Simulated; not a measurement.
# BSiH2 (quartet): one geometry, many settings at scale of all distances = 1.286

What do other methods and options give for BSiH2 (quartet) at this geometry, and how long do they take?

Computed with an electronic-structure code, Gaussian basis. Level: the settings change from run to run.

16 further runs of the same task are left out: 12 that didn't finish, 4 set aside as unsound or not needed.

## (1) The system

The geometry derives from a PBE0/def2-TZVP stationary point (not a proven minimum). All distances are scaled together.

4 atoms, charge 0, spin multiplicity 4.

Atoms are counted from 1 here; the program's logs count them from 0.

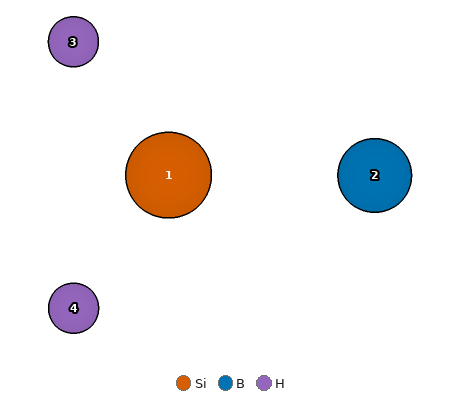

The geometry (silicon orange, boron blue, hydrogen purple); atoms are numbered from 1 in the order of the file.

## (2) BCCD on ROHF/6-31G

in.yaml reads:

```yaml
crystal:
  periodic: [false, false, false]
  atoms:
    - {symbol: Si, position_ang: [0.000000, 0.000000, 0.581002]}
    - {symbol: B, position_ang: [0.000000, 0.000000, -1.824542]}
    - {symbol: H, position_ang: [0.000000, 1.559522, 1.690278]}
    - {symbol: H, position_ang: [0.000000, -1.559522, 1.690278]}
basis:
  gaussian: {orbitals: 6-31G}
magnetization: {spin_polarized: false, initial_magnetization: 3}
correlation: {method: bccd, electrons: outside_noble_gas}
scf: {lower_state_search: full}
output: {forces: true}
```

On the command line:

```console
$ dft run in.yaml --threads 1 --pin off --events-out ev --progress --plain --max-ram 2393MiB
```

Log, cut to the lines that bear on the results:

```text
Functional definition: HF
  name "HF"
  cite "Fock, Z. Phys. 61, 126 (1930) doi:10.1007/BF01340294"
  parent pbe
[...]
330 factors; integrals over basis functions are off by at most 1.9e-4 eV
[...]
mean field -8556.33049510 eV, -314.4393460059 hartree, gradient 2.0e-6 eV, S^2 3.750000; 18 other end points of the search recorded, 0 dependent functions left out
[...]
determinant -8556.33049510 eV, -314.4393460059 hartree, with singles and doubles -8559.71103114 eV, -314.5635784139 hartree
determinant -8555.83947230 eV, -314.4213012506 hartree, with singles and doubles -8559.05557112 eV, -314.5394907023 hartree
determinant -8554.52563625 eV, -314.3730186666 hartree, with singles and doubles -8558.05131789 eV, -314.5025850770 hartree
determinant -8553.76152292 eV, -314.3449380194 hartree, with singles and doubles -8557.08078614 eV, -314.4669186929 hartree
determinant -8553.52966874 eV, -314.3364175354 hartree, with singles and doubles -8557.21646608 eV, -314.4719048389 hartree
determinant -8552.94565897 eV, -314.3149555724 hartree, with singles and doubles -8556.40220327 eV, -314.4419812326 hartree
6 core orbitals not correlated: weight in the atoms' cores, before any rotation towards them, 1.000 or more for the frozen orbitals, at most 0.000 for the correlated occupied ones
reference -8556.33049510 eV, -314.4393460059 hartree; 6, 3 occupied and 14, 17 virtual orbitals, 330 factors
second order -2.20019244 eV of doubles, -0.06037038 eV of singles
cycle   1  -3.38128445 eV  change   -7.5e-4 eV  update   2.1e-2
[...]
cycle  17  -3.36667021 eV  change    1.1e-8 eV  update   1.7e-7
[...]
Total energy: -8559.69716531 eV, -314.5630688541 hartree
Atom 0 at     0.000000     0.000000     0.581002 Å, force     0.000000     0.000000     0.779164 eV/Å
Atom 1 at     0.000000     0.000000    -1.824542 Å, force     0.000000     0.000000     2.374116 eV/Å
Atom 2 at     0.000000     1.559522     1.690278 Å, force     0.000000    -2.054410    -1.576640 eV/Å
Atom 3 at     0.000000    -1.559522     1.690278 Å, force    -0.000000     2.054410    -1.576640 eV/Å
Dipole moment:     0.000000    -0.000000    -0.049809 e Å
```

It took 1.8 s on 1 thread of Arm Neoverse V2, shared host.

From the report: correlation -3.3667 eV; largest double amplitude 0.09.

## (3) CCSDT on UHF/STO-3G

in.yaml reads:

```yaml
crystal:
  periodic: [false, false, false]
  atoms:
    - {symbol: Si, position_ang: [0.000000, 0.000000, 0.581002]}
    - {symbol: B, position_ang: [0.000000, 0.000000, -1.824542]}
    - {symbol: H, position_ang: [0.000000, 1.559522, 1.690278]}
    - {symbol: H, position_ang: [0.000000, -1.559522, 1.690278]}
basis:
  gaussian: {orbitals: STO-3G}
magnetization: {spin_polarized: true, initial_magnetization: 3}
correlation: {method: ccsdt, electrons: all}
accuracy: high
```

Same command.

Log, cut to the lines that bear on the results:

```text
Functional definition: HF
  name "HF"
  cite "Fock, Z. Phys. 61, 126 (1930) doi:10.1007/BF01340294"
  parent pbe
[...]
263 factors; integrals over basis functions are off by at most 1.6e-8 eV
[...]
mean field -8454.49190098 eV, -310.6968467007 hartree, gradient 4.2e-8 eV, S^2 3.983070; 26 other end points of the search recorded, 0 dependent functions left out
determinant -8454.49190098 eV, -310.6968467007 hartree, with singles and doubles -8457.68489646 eV, -310.8141871203 hartree
determinant -8454.20985956 eV, -310.6864818697 hartree, with singles and doubles -8457.25942728 eV, -310.7985514160 hartree
determinant -8454.18371513 eV, -310.6855210797 hartree, with singles and doubles -8457.27088780 eV, -310.7989725826 hartree
determinant -8453.65641806 eV, -310.6661432697 hartree, with singles and doubles -8457.27977323 eV, -310.7992991160 hartree
[...]
determinant -8454.18371513 eV, -310.6855210797 hartree, with singles and doubles -8457.26977431 eV, -310.7989316626 hartree
determinant -8453.65641806 eV, -310.6661432697 hartree, with singles and doubles -8457.50132959 eV, -310.8074411622 hartree
determinant -8453.54877481 eV, -310.6621874529 hartree, with singles and doubles -8457.57011844 eV, -310.8099691058 hartree
determinant -8454.46721940 eV, -310.6959396693 hartree, with singles and doubles -8457.69890347 eV, -310.8147018683 hartree
determinant -8454.46721940 eV, -310.6959396693 hartree, with singles and doubles -8457.69742726 eV, -310.8146476185 hartree
reference -8454.46721940 eV, -310.6959396693 hartree; 12, 9 occupied and 4, 7 virtual orbitals, 263 factors
second order -1.76118116 eV of doubles, -0.00000000 eV of singles
cycle   1  -2.44824366 eV  change   -6.9e-1 eV  update   1.1e-1
[...]
cycle  42  -3.38109551 eV  change    1.1e-9 eV  update  8.5e-10
Total energy: -8457.84831491 eV, -310.8201926375 hartree
```

It took 5.5 s on 1 thread of Arm Neoverse V2, shared host.

From the report: ⟨S²⟩ of the determinant 3.828 (pure quartet: 3.75); correlation -3.3811 eV; T1 0.036; largest double amplitude 0.15.

## (4) MP2 on UHF/6-31G

Edit in.yaml of step 3 so:

```diff
@@ -8,5 +8,6 @@
 basis:
-  gaussian: {orbitals: STO-3G}
+  gaussian: {orbitals: 6-31G}
 magnetization: {spin_polarized: true, initial_magnetization: 3}
-correlation: {method: ccsdt, electrons: all}
+hamiltonian: {pseudopotentials: {relativity: none}}
+correlation: {method: mp2, electrons: valence}
 accuracy: high
```

The command is unchanged.

Log, cut to the lines that bear on the results:

```text
Functional definition: HF
  name "HF"
  cite "Fock, Z. Phys. 61, 126 (1930) doi:10.1007/BF01340294"
  parent pbe
[...]
590 factors; integrals over basis functions are off by at most 2.9e-9 eV
[...]
mean field -8556.49169538 eV, -314.4452700067 hartree, gradient 2.3e-8 eV, S^2 3.795672; 13 other end points of the search recorded, 0 dependent functions left out
6 core orbitals not correlated: weight in the atoms' cores, before any rotation towards them, 1.000 or more for the frozen orbitals, at most 0.000 for the correlated occupied ones
reference -8556.49169538 eV, -314.4452700067 hartree; 6, 3 occupied and 14, 17 virtual orbitals, 590 factors
second order -2.06769123 eV of doubles, -0.00000000 eV of singles
Total energy: -8558.55938661 eV, -314.5212562580 hartree
```

Run time: 0.45 s. Hardware: 1 thread of Arm Neoverse V2, shared host.

From the report: ⟨S²⟩ of the determinant 3.796 (pure quartet: 3.75).

## (5) NEVPT2(7,5)/6-31G*

in.yaml reads:

```yaml
crystal:
  periodic: [false, false, false]
  atoms:
    - {symbol: Si, position_ang: [0.000000, 0.000000, 0.581002]}
    - {symbol: B, position_ang: [0.000000, 0.000000, -1.824542]}
    - {symbol: H, position_ang: [0.000000, 1.559522, 1.690278]}
    - {symbol: H, position_ang: [0.000000, -1.559522, 1.690278]}
basis:
  gaussian: {orbitals: "6-31G*"}
magnetization: {spin_polarized: false, initial_magnetization: 3}
correlation: {method: sc_nevpt2, electrons: outside_noble_gas, active_space: {window: {electrons: 7, orbitals: 5}, states: [{multiplicity: 4, weights: [1, 1, 1, 1]}], root: 3}}
output: {forces: true}
```

Launched as before.

Log, cut to the lines that bear on the results:

```text
Functional definition: HF
  name "HF"
  cite "Fock, Z. Phys. 61, 126 (1930) doi:10.1007/BF01340294"
  parent pbe
[...]
666 factors; integrals over basis functions are off by at most 1.4e-7 eV
[...]
mean field -8556.84908784 eV, -314.4584039374 hartree, gradient 1.6e-6 eV, S^2 3.750000; 13 other end points of the search recorded, 0 dependent functions left out
reference -8556.84908784 eV, -314.4584039374 hartree; 12, 9 occupied and 26, 29 virtual orbitals, 666 factors
state -8556.43511247 eV, -314.4431906231 hartree
state -8552.40536429 eV, -314.2951001090 hartree
state -8551.69020532 eV, -314.2688185017 hartree
state -8551.57054831 eV, -314.2644211876 hartree
state -8556.43511247 eV, -314.4431906231 hartree; corrected -8559.84214948 eV, -314.5683969238 hartree
state -8552.40536429 eV, -314.2951001090 hartree; corrected -8556.71258286 eV, -314.4533874721 hartree
[...]
state -8556.43511247 eV, -314.4431906231 hartree; corrected -8559.84214948 eV, -314.5683969238 hartree
state -8552.40536429 eV, -314.2951001090 hartree; corrected -8556.71258286 eV, -314.4533874721 hartree
state -8551.69020532 eV, -314.2688185017 hartree; corrected -8555.64991154 eV, -314.4143350212 hartree
state -8551.57054831 eV, -314.2644211876 hartree; corrected -8555.97055766 eV, -314.4261185489 hartree
the orbitals are reached from a further start. From the first start the search ends at -8552.73167928 eV, -314.3070919639 hartree
[...]
Total energy: -8555.97055766 eV, -314.4261185489 hartree
Atom 0 at     0.000000     0.000000     0.581002 Å, force    -0.000000     0.000000     2.159486 eV/Å
Atom 1 at     0.000000     0.000000    -1.824542 Å, force     0.000000    -0.000000     0.760713 eV/Å
Atom 2 at     0.000000     1.559522     1.690278 Å, force     0.000000    -2.134401    -1.460099 eV/Å
Atom 3 at     0.000000    -1.559522     1.690278 Å, force     0.000000     2.134401    -1.460099 eV/Å
Dipole moment:     0.000000    -0.000000     0.231882 e Å
```

It took 2.2 s on 1 thread of Arm Neoverse V2, shared host.

From the report: 4 determinants; active occupations (of the averaged states) 1.75, 1.50, 1.50, 1.25, 1.00.

## (6) MRCISD+Q(9,8)/STO-3G

in.yaml reads:

```yaml
crystal:
  periodic: [false, false, false]
  atoms:
    - {symbol: Si, position_ang: [0.000000, 0.000000, 0.581002]}
    - {symbol: B, position_ang: [0.000000, 0.000000, -1.824542]}
    - {symbol: H, position_ang: [0.000000, 1.559522, 1.690278]}
    - {symbol: H, position_ang: [0.000000, -1.559522, 1.690278]}
basis:
  gaussian: {orbitals: STO-3G}
magnetization: {spin_polarized: false, initial_magnetization: 3}
hamiltonian: {pseudopotentials: {relativity: none}}
correlation: {method: fic_mrcisd_q, electrons: valence, active_space: {window: {electrons: 9, orbitals: 8}}}
```

The command is unchanged.

Log, cut to the lines that bear on the results:

```text
Functional definition: HF
  name "HF"
  cite "Fock, Z. Phys. 61, 126 (1930) doi:10.1007/BF01340294"
  parent pbe
[...]
180 factors; integrals over basis functions are off by at most 1.1e-4 eV
[...]
mean field -8454.22959876 eV, -310.6872072717 hartree, gradient 2.7e-6 eV, S^2 3.750000; 14 other end points of the search recorded, 0 dependent functions left out
reference -8454.22959876 eV, -310.6872072717 hartree; 12, 9 occupied and 4, 7 virtual orbitals, 180 factors
state -8456.47102762 eV, -310.7695782630 hartree
contracted CI cycle   1: correlation 0.00000000 eV, 0.0000000000 hartree, residual 4.91e0 eV
contracted CI cycle   2: correlation -1.04888309 eV, -0.0385457425 hartree, residual 1.69e0 eV
contracted CI cycle   3: correlation -1.18013842 eV, -0.0433692871 hartree, residual 6.53e-1 eV
contracted CI cycle   4: correlation -1.20830033 eV, -0.0444042181 hartree, residual 4.37e-1 eV
[...]
state -8455.58754925 eV, -310.7371110319 hartree
contracted CI cycle   1: correlation 0.00000000 eV, 0.0000000000 hartree, residual 6.83e0 eV
contracted CI cycle   2: correlation -1.84737731 eV, -0.0678898639 hartree, residual 2.25e0 eV
contracted CI cycle   3: correlation -2.01592030 eV, -0.0740837047 hartree, residual 5.34e-1 eV
contracted CI cycle   4: correlation -2.02513879 eV, -0.0744224777 hartree, residual 1.03e-1 eV
contracted CI cycle   5: correlation -2.02553179 eV, -0.0744369202 hartree, residual 2.27e-2 eV
contracted CI cycle   6: correlation -2.02555198 eV, -0.0744376622 hartree, residual 6.93e-3 eV
contracted CI cycle   7: correlation -2.02555390 eV, -0.0744377327 hartree, residual 2.29e-3 eV
contracted CI cycle   8: correlation -2.02555411 eV, -0.0744377405 hartree, residual 7.58e-4 eV
state -8455.58754925 eV, -310.7371110319 hartree; corrected -8457.80762773 eV, -310.8186974110 hartree
state -8456.47102762 eV, -310.7695782630 hartree; corrected -8457.82047617 eV, -310.8191695825 hartree
Total energy: -8457.82047617 eV, -310.8191695825 hartree
```

Wall time 11 s (1 thread of Arm Neoverse V2, shared host).

From the report: 444 determinants; active occupations 1.99, 1.93, 1.88, 1.01, 1.00, 1.00, 0.13, 0.07.

(Continued in part 2 of 2.)
